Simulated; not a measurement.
# Ga2S (singlet): SPW92, PBE, BLYP, r2SCAN, PBE0, B3LYP, wB97M-V over vertical spin and charge gaps and displaced geometries, cc-pVDZ

How well do these functionals follow the top wave-function level for Ga2S (singlet) over vertical spin and charge gaps and displaced geometries?

The runs use an electronic-structure code, Gaussian basis; cc-pVDZ, all electrons in the functionals.

Plan: SPW92, PBE, BLYP, r2SCAN, PBE0, B3LYP, wB97M-V, at charge 0, singlet; charge 0, triplet; charge 1, doublet; displaced geometry v1; displaced geometry v2 (not every functional at every point).

20 further runs of the same task are left out: 6 for a known fault of the program, 10 that didn't finish, 4 set aside as unsound or not needed.

**1. The geometry**

The geometry is a PBE0/def2-TZVP stationary point (not a proven minimum). No spin-orbit coupling is included. The filled d shell of Ga may be among the frozen orbitals whatever the setting's name suggests; the logs give the count.

3 atoms, charge 0, spin multiplicity 1.

Atoms are counted from 1 here; the program's logs count them from 0.

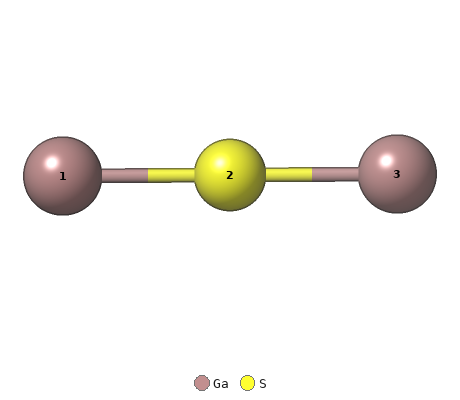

The geometry (gallium pink, sulfur yellow); atoms are numbered from 1 in the order of the file.

As a file:

```xyz
3
charge 0, multiplicity 1
Ga    0.0000    0.0000    2.2640
S     0.0000    0.0000    0.0000
Ga    0.0000    0.0000   -2.2640
```

No dispersion term is added; wB97M-V holds VV10 nonlocal correlation. B3LYP takes the VWN-RPA correlation.

The geometry shown and the zero of energy belong to the point charge 0, singlet. The yardstick, RCCSDT(Q), and other wave-function levels (R restricted, U unrestricted, valence and pair active spaces) come from earlier runs.

**2. SPW92, charge 0, singlet**

in.yaml

```yaml
crystal:
  periodic: [false, false, false]
  atoms:
    - {symbol: Ga, position_ang: [0.000000, 0.000000, 2.264000]}
    - {symbol: S, position_ang: [0.000000, 0.000000, 0.000000]}
    - {symbol: Ga, position_ang: [0.000000, 0.000000, -2.264000]}
basis:
  gaussian: {orbitals: cc-pVDZ}
hamiltonian: {xc: {name: SPW92}}
```

Started as:

```console
dft run in.yaml --threads 1 --pin off --events-out ev --progress --plain --max-ram 2393MiB
```

Standard output (excerpt; [...] marks lines left out):

```text
Functional definition: SPW92
  name "SPW92"
  cite "Dirac, Proc. Camb. Phil. Soc. 26, 376 (1930) doi:10.1017/S0305004100016108"
  cite "Slater, Phys. Rev. 81, 385 (1951) doi:10.1103/PhysRev.81.385"
  cite "Perdew & Wang, Phys. Rev. B 45, 13244 (1992) doi:10.1103/PhysRevB.45.13244"
[...]
840 factors; integrals over basis functions are off by at most 4.6e-4 eV
[...]
mean field -115389.83844613 eV, -4240.4983488534 hartree, gradient 6.5e-6 eV, S^2 0.000000; 0 other end points of the search recorded, 0 dependent functions left out
reference -115389.83847792 eV, -4240.4983500220 hartree; 39, 39 occupied and 33, 33 virtual orbitals, 840 factors
Total energy: -115389.83847792 eV, -4240.4983500220 hartree
```

Run time: 1.6 s. Hardware: 1 thread of Arm Neoverse V1, shared host.

**3. SPW92, charge 1, doublet**

Edit in.yaml of step 2 so:

```diff
@@ -8,2 +8,4 @@
   gaussian: {orbitals: cc-pVDZ}
+total_charge: 1
+magnetization: {spin_polarized: true, initial_magnetization: 1}
 hamiltonian: {xc: {name: SPW92}}
```

Same command.

Standard output (excerpt; [...] marks lines left out):

```text
Functional definition: SPW92
  name "SPW92"
  cite "Dirac, Proc. Camb. Phil. Soc. 26, 376 (1930) doi:10.1017/S0305004100016108"
  cite "Slater, Phys. Rev. 81, 385 (1951) doi:10.1103/PhysRev.81.385"
  cite "Perdew & Wang, Phys. Rev. B 45, 13244 (1992) doi:10.1103/PhysRevB.45.13244"
[...]
840 factors; integrals over basis functions are off by at most 4.6e-4 eV
[...]
mean field -115381.66801932 eV, -4240.1980912064 hartree, gradient 1.5e-5 eV, S^2 0.751975; 4 other end points of the search recorded, 0 dependent functions left out
reference -115381.66805531 eV, -4240.1980925292 hartree; 39, 38 occupied and 33, 34 virtual orbitals, 840 factors
Total energy: -115381.66805531 eV, -4240.1980925292 hartree
```

It took 3.8 s on 1 thread of Arm Neoverse V1, shared host.

From the report: ⟨S²⟩ of the determinant 0.752 (pure doublet: 0.75).

From charge 0, singlet: +8.170 eV.

**4. SPW92, displaced geometry v1**

in.yaml

```yaml
crystal:
  periodic: [false, false, false]
  atoms:
    - {symbol: Ga, position_ang: [-0.015433, -0.009008, 2.285640]}
    - {symbol: S, position_ang: [-0.016266, -0.025151, 0.010487]}
    - {symbol: Ga, position_ang: [0.031698, 0.034159, -2.296127]}
basis:
  gaussian: {orbitals: cc-pVDZ}
hamiltonian: {xc: {name: SPW92}}
```

Launched as before.

Standard output (excerpt; [...] marks lines left out):

```text
Functional definition: SPW92
  name "SPW92"
  cite "Dirac, Proc. Camb. Phil. Soc. 26, 376 (1930) doi:10.1017/S0305004100016108"
  cite "Slater, Phys. Rev. 81, 385 (1951) doi:10.1103/PhysRev.81.385"
  cite "Perdew & Wang, Phys. Rev. B 45, 13244 (1992) doi:10.1103/PhysRevB.45.13244"
[...]
840 factors; integrals over basis functions are off by at most 4.8e-4 eV
[...]
mean field -115389.82757670 eV, -4240.4979494095 hartree, gradient 4.4e-5 eV, S^2 0.000000; 0 other end points of the search recorded, 0 dependent functions left out
reference -115389.82760867 eV, -4240.4979505842 hartree; 39, 39 occupied and 33, 33 virtual orbitals, 840 factors
Total energy: -115389.82760867 eV, -4240.4979505842 hartree
```

It took 1.6 s on 1 thread of Arm Neoverse V1, shared host.

From charge 0, singlet: +0.011 eV.

**5. SPW92, displaced geometry v2**

in.yaml

```yaml
crystal:
  periodic: [false, false, false]
  atoms:
    - {symbol: Ga, position_ang: [0.084376, 0.005225, 2.258998]}
    - {symbol: S, position_ang: [-0.080498, 0.013599, 0.006591]}
    - {symbol: Ga, position_ang: [-0.003878, -0.018825, -2.265589]}
basis:
  gaussian: {orbitals: cc-pVDZ}
hamiltonian: {xc: {name: SPW92}}
```

The command is unchanged.

Standard output (excerpt; [...] marks lines left out):

```text
Functional definition: SPW92
  name "SPW92"
  cite "Dirac, Proc. Camb. Phil. Soc. 26, 376 (1930) doi:10.1017/S0305004100016108"
  cite "Slater, Phys. Rev. 81, 385 (1951) doi:10.1103/PhysRev.81.385"
  cite "Perdew & Wang, Phys. Rev. B 45, 13244 (1992) doi:10.1103/PhysRevB.45.13244"
[...]
840 factors; integrals over basis functions are off by at most 4.7e-4 eV
[...]
mean field -115389.83939691 eV, -4240.4983837942 hartree, gradient 2.1e-5 eV, S^2 0.000000; 0 other end points of the search recorded, 0 dependent functions left out
reference -115389.83942890 eV, -4240.4983849698 hartree; 39, 39 occupied and 33, 33 virtual orbitals, 840 factors
Total energy: -115389.83942890 eV, -4240.4983849698 hartree
```

It took 1.6 s on 1 thread of Arm Neoverse V1, shared host.

From charge 0, singlet: -0.001 eV.

**6. PBE, charge 0, singlet**

in.yaml

```yaml
crystal:
  periodic: [false, false, false]
  atoms:
    - {symbol: Ga, position_ang: [0.000000, 0.000000, 2.264000]}
    - {symbol: S, position_ang: [0.000000, 0.000000, 0.000000]}
    - {symbol: Ga, position_ang: [0.000000, 0.000000, -2.264000]}
basis:
  gaussian: {orbitals: cc-pVDZ}
hamiltonian: {xc: {name: PBE}}
output: {orbitals: {seedname: orbitals}}
```

Same command.

Standard output (excerpt; [...] marks lines left out):

```text
Functional definition: PBE
  name "PBE"
  cite "Perdew, Burke & Ernzerhof, Phys. Rev. Lett. 77, 3865 (1996) doi:10.1103/PhysRevLett.77.3865"
  parent pbe
[...]
840 factors; integrals over basis functions are off by at most 4.6e-4 eV
[...]
mean field -115571.36833118 eV, -4247.1694490840 hartree, gradient 6.2e-5 eV, S^2 0.000000; 0 other end points of the search recorded, 0 dependent functions left out
reference -115571.36836464 eV, -4247.1694503133 hartree; 39, 39 occupied and 33, 33 virtual orbitals, 840 factors
Total energy: -115571.36836464 eV, -4247.1694503133 hartree
```

It took 2.4 s on 1 thread of Arm Neoverse V1, shared host.

**7. PBE, charge 0, triplet**

Edit in.yaml of step 6 so:

```diff
@@ -8,2 +8,3 @@
   gaussian: {orbitals: cc-pVDZ}
+magnetization: {spin_polarized: true, initial_magnetization: 2}
 hamiltonian: {xc: {name: PBE}}
```

The command is unchanged.

Standard output (excerpt; [...] marks lines left out):

```text
Functional definition: PBE
  name "PBE"
  cite "Perdew, Burke & Ernzerhof, Phys. Rev. Lett. 77, 3865 (1996) doi:10.1103/PhysRevLett.77.3865"
  parent pbe
[...]
840 factors; integrals over basis functions are off by at most 4.6e-4 eV
[...]
mean field -115568.76474961 eV, -4247.0737692260 hartree, gradient 2.9e-5 eV, S^2 2.008202; 13 other end points of the search recorded, 0 dependent functions left out
reference -115568.76478463 eV, -4247.0737705129 hartree; 40, 38 occupied and 32, 34 virtual orbitals, 840 factors
Total energy: -115568.76478463 eV, -4247.0737705129 hartree
```

It took 22 s on 1 thread of Arm Neoverse V1, shared host.

From the report: ⟨S²⟩ of the determinant 2.008 (pure triplet: 2.00).

From charge 0, singlet: +2.604 eV.

**8. PBE, charge 1, doublet**

Edit in.yaml of step 7 so:

```diff
@@ -8,3 +8,4 @@
   gaussian: {orbitals: cc-pVDZ}
-magnetization: {spin_polarized: true, initial_magnetization: 2}
+total_charge: 1
+magnetization: {spin_polarized: true, initial_magnetization: 1}
 hamiltonian: {xc: {name: PBE}}
```

Launched as before.

Standard output (excerpt; [...] marks lines left out):

```text
Functional definition: PBE
  name "PBE"
  cite "Perdew, Burke & Ernzerhof, Phys. Rev. Lett. 77, 3865 (1996) doi:10.1103/PhysRevLett.77.3865"
  parent pbe
[...]
840 factors; integrals over basis functions are off by at most 4.6e-4 eV
[...]
mean field -115563.45001837 eV, -4246.8784564552 hartree, gradient 1.6e-5 eV, S^2 0.754374; 4 other end points of the search recorded, 0 dependent functions left out
reference -115563.45005724 eV, -4246.8784578838 hartree; 39, 38 occupied and 33, 34 virtual orbitals, 840 factors
Total energy: -115563.45005724 eV, -4246.8784578838 hartree
```

Run time: 7 s. Hardware: 1 thread of Arm Neoverse V1, shared host.

From the report: ⟨S²⟩ of the determinant 0.754 (pure doublet: 0.75).

From charge 0, singlet: +7.918 eV.

**9. PBE, displaced geometry v1**

in.yaml

```yaml
crystal:
  periodic: [false, false, false]
  atoms:
    - {symbol: Ga, position_ang: [-0.015433, -0.009008, 2.285640]}
    - {symbol: S, position_ang: [-0.016266, -0.025151, 0.010487]}
    - {symbol: Ga, position_ang: [0.031698, 0.034159, -2.296127]}
basis:
  gaussian: {orbitals: cc-pVDZ}
hamiltonian: {xc: {name: PBE}}
output: {orbitals: {seedname: orbitals}}
```

Launched as before.

Standard output (excerpt; [...] marks lines left out):

```text
Functional definition: PBE
  name "PBE"
  cite "Perdew, Burke & Ernzerhof, Phys. Rev. Lett. 77, 3865 (1996) doi:10.1103/PhysRevLett.77.3865"
  parent pbe
[...]
840 factors; integrals over basis functions are off by at most 4.8e-4 eV
[...]
mean field -115571.38020738 eV, -4247.1698855261 hartree, gradient 5.4e-5 eV, S^2 0.000000; 0 other end points of the search recorded, 0 dependent functions left out
reference -115571.38024101 eV, -4247.1698867621 hartree; 39, 39 occupied and 33, 33 virtual orbitals, 840 factors
Total energy: -115571.38024101 eV, -4247.1698867621 hartree
```

Run time: 2.2 s. Hardware: 1 thread of Arm Neoverse V1, shared host.

From charge 0, singlet: -0.012 eV.

**10. PBE, displaced geometry v2**

in.yaml

```yaml
crystal:
  periodic: [false, false, false]
  atoms:
    - {symbol: Ga, position_ang: [0.084376, 0.005225, 2.258998]}
    - {symbol: S, position_ang: [-0.080498, 0.013599, 0.006591]}
    - {symbol: Ga, position_ang: [-0.003878, -0.018825, -2.265589]}
basis:
  gaussian: {orbitals: cc-pVDZ}
hamiltonian: {xc: {name: PBE}}
output: {orbitals: {seedname: orbitals}}
```

Launched as before.

Standard output (excerpt; [...] marks lines left out):

```text
Functional definition: PBE
  name "PBE"
  cite "Perdew, Burke & Ernzerhof, Phys. Rev. Lett. 77, 3865 (1996) doi:10.1103/PhysRevLett.77.3865"
  parent pbe
[...]
840 factors; integrals over basis functions are off by at most 4.7e-4 eV
[...]
mean field -115571.37103401 eV, -4247.1695484109 hartree, gradient 1.6e-5 eV, S^2 0.000000; 0 other end points of the search recorded, 0 dependent functions left out
reference -115571.37106765 eV, -4247.1695496471 hartree; 39, 39 occupied and 33, 33 virtual orbitals, 840 factors
Total energy: -115571.37106765 eV, -4247.1695496471 hartree
```

Run time: 2.4 s. Hardware: 1 thread of Arm Neoverse V1, shared host.

From charge 0, singlet: -0.003 eV.

**11. BLYP, charge 0, singlet**

in.yaml

```yaml
crystal:
  periodic: [false, false, false]
  atoms:
    - {symbol: Ga, position_ang: [0.000000, 0.000000, 2.264000]}
    - {symbol: S, position_ang: [0.000000, 0.000000, 0.000000]}
    - {symbol: Ga, position_ang: [0.000000, 0.000000, -2.264000]}
basis:
  gaussian: {orbitals: cc-pVDZ}
hamiltonian: {xc: {name: BLYP}}
```

The command is unchanged.

Standard output (excerpt; [...] marks lines left out):

```text
Functional definition: BLYP
  name "BLYP"
  cite "Becke, Phys. Rev. A 38, 3098 (1988) doi:10.1103/PhysRevA.38.3098"
  cite "Lee, Yang & Parr, Phys. Rev. B 37, 785 (1988) doi:10.1103/PhysRevB.37.785"
[...]
840 factors; integrals over basis functions are off by at most 4.6e-4 eV
[...]
mean field -115595.99603174 eV, -4248.0745003862 hartree, gradient 5.7e-6 eV, S^2 0.000000; 0 other end points of the search recorded, 0 dependent functions left out
reference -115595.99631189 eV, -4248.0745106816 hartree; 39, 39 occupied and 33, 33 virtual orbitals, 840 factors
Total energy: -115595.99631189 eV, -4248.0745106816 hartree
```

Run time: 2.4 s. Hardware: 1 thread of Arm Neoverse V1, shared host.

**12. BLYP, displaced geometry v2**

in.yaml

```yaml
crystal:
  periodic: [false, false, false]
  atoms:
    - {symbol: Ga, position_ang: [0.084376, 0.005225, 2.258998]}
    - {symbol: S, position_ang: [-0.080498, 0.013599, 0.006591]}
    - {symbol: Ga, position_ang: [-0.003878, -0.018825, -2.265589]}
basis:
  gaussian: {orbitals: cc-pVDZ}
hamiltonian: {xc: {name: BLYP}}
```

Same command.

Standard output (excerpt; [...] marks lines left out):

```text
Functional definition: BLYP
  name "BLYP"
  cite "Becke, Phys. Rev. A 38, 3098 (1988) doi:10.1103/PhysRevA.38.3098"
  cite "Lee, Yang & Parr, Phys. Rev. B 37, 785 (1988) doi:10.1103/PhysRevB.37.785"
[...]
840 factors; integrals over basis functions are off by at most 4.7e-4 eV
[...]
mean field -115595.99951994 eV, -4248.0746285752 hartree, gradient 3.8e-6 eV, S^2 0.000000; 0 other end points of the search recorded, 0 dependent functions left out
reference -115595.99980168 eV, -4248.0746389290 hartree; 39, 39 occupied and 33, 33 virtual orbitals, 840 factors
Total energy: -115595.99980168 eV, -4248.0746389290 hartree
```

It took 2.4 s on 1 thread of Arm Neoverse V1, shared host.

From charge 0, singlet: -0.003 eV.

**13. r2SCAN, charge 0, singlet**

in.yaml

```yaml
crystal:
  periodic: [false, false, false]
  atoms:
    - {symbol: Ga, position_ang: [0.000000, 0.000000, 2.264000]}
    - {symbol: S, position_ang: [0.000000, 0.000000, 0.000000]}
    - {symbol: Ga, position_ang: [0.000000, 0.000000, -2.264000]}
basis:
  gaussian: {orbitals: cc-pVDZ}
hamiltonian: {xc: {name: r2SCAN}}
output: {forces: true}
```

Same command.

Standard output (excerpt; [...] marks lines left out):

```text
Functional definition: r2SCAN
  name "r2SCAN"
  cite "Furness, Kaplan, Ning, Perdew & Sun, J. Phys. Chem. Lett. 11, 8208 (2020) doi:10.1021/acs.jpclett.0c02405"
  cite "Furness, Kaplan, Ning, Perdew & Sun, J. Phys. Chem. Lett. 11, 9248 (2020) doi:10.1021/acs.jpclett.0c03077"
  parent r2scan
[...]
840 factors; integrals over basis functions are off by at most 4.6e-4 eV
[...]
reference -115590.10404086 eV, -4247.8579737149 hartree; 39, 39 occupied and 33, 33 virtual orbitals, 840 factors
Total energy: -115590.10404086 eV, -4247.8579737149 hartree
Atom 0 at     0.000000     0.000000     2.264000 Å, force     0.000000     0.000000     0.148467 eV/Å
Atom 1 at     0.000000     0.000000     0.000000 Å, force    -0.000000    -0.000000     0.000000 eV/Å
Atom 2 at     0.000000     0.000000    -2.264000 Å, force     0.000000    -0.000000    -0.148467 eV/Å
Dipole moment:    -0.000000     0.000000     0.000000 e Å
```

Wall time 6.5 s (1 thread of Arm Neoverse V1, shared host).

**14. r2SCAN, charge 0, triplet**

Edit in.yaml of step 13 so:

```diff
@@ -8,3 +8,3 @@
   gaussian: {orbitals: cc-pVDZ}
+magnetization: {spin_polarized: true, initial_magnetization: 2}
 hamiltonian: {xc: {name: r2SCAN}}
-output: {forces: true}
```

The command is unchanged.

Standard output (excerpt; [...] marks lines left out):

```text
Functional definition: r2SCAN
  name "r2SCAN"
  cite "Furness, Kaplan, Ning, Perdew & Sun, J. Phys. Chem. Lett. 11, 8208 (2020) doi:10.1021/acs.jpclett.0c02405"
  cite "Furness, Kaplan, Ning, Perdew & Sun, J. Phys. Chem. Lett. 11, 9248 (2020) doi:10.1021/acs.jpclett.0c03077"
  parent r2scan
[...]
840 factors; integrals over basis functions are off by at most 4.6e-4 eV
[...]
mean field -115587.50449184 eV, -4247.7624420504 hartree, gradient 4.6e-6 eV, S^2 2.019310; 13 other end points of the search recorded, 0 dependent functions left out
reference -115587.50450705 eV, -4247.7624426095 hartree; 40, 38 occupied and 32, 34 virtual orbitals, 840 factors
Total energy: -115587.50450705 eV, -4247.7624426095 hartree
```

Run time: 66 s. Hardware: 1 thread of Arm Neoverse V1, shared host.

From the report: ⟨S²⟩ of the determinant 2.019 (pure triplet: 2.00).

From charge 0, singlet: +2.600 eV.

**15. r2SCAN, charge 1, doublet**

Edit in.yaml of step 14 so:

```diff
@@ -8,3 +8,4 @@
   gaussian: {orbitals: cc-pVDZ}
-magnetization: {spin_polarized: true, initial_magnetization: 2}
+total_charge: 1
+magnetization: {spin_polarized: true, initial_magnetization: 1}
 hamiltonian: {xc: {name: r2SCAN}}
```

Launched as before.

Standard output (excerpt; [...] marks lines left out):

```text
Functional definition: r2SCAN
  name "r2SCAN"
  cite "Furness, Kaplan, Ning, Perdew & Sun, J. Phys. Chem. Lett. 11, 8208 (2020) doi:10.1021/acs.jpclett.0c02405"
  cite "Furness, Kaplan, Ning, Perdew & Sun, J. Phys. Chem. Lett. 11, 9248 (2020) doi:10.1021/acs.jpclett.0c03077"
  parent r2scan
[...]
840 factors; integrals over basis functions are off by at most 4.6e-4 eV
[...]
mean field -115582.07831902 eV, -4247.5630338774 hartree, gradient 7.9e-5 eV, S^2 0.763133; 4 other end points of the search recorded, 0 dependent functions left out
reference -115582.07833581 eV, -4247.5630344944 hartree; 39, 38 occupied and 33, 34 virtual orbitals, 840 factors
Total energy: -115582.07833581 eV, -4247.5630344944 hartree
```

It took 22 s on 1 thread of Arm Neoverse V1, shared host.

From the report: ⟨S²⟩ of the determinant 0.763 (pure doublet: 0.75).

From charge 0, singlet: +8.026 eV.

(Part 1 of 3 ends here.)
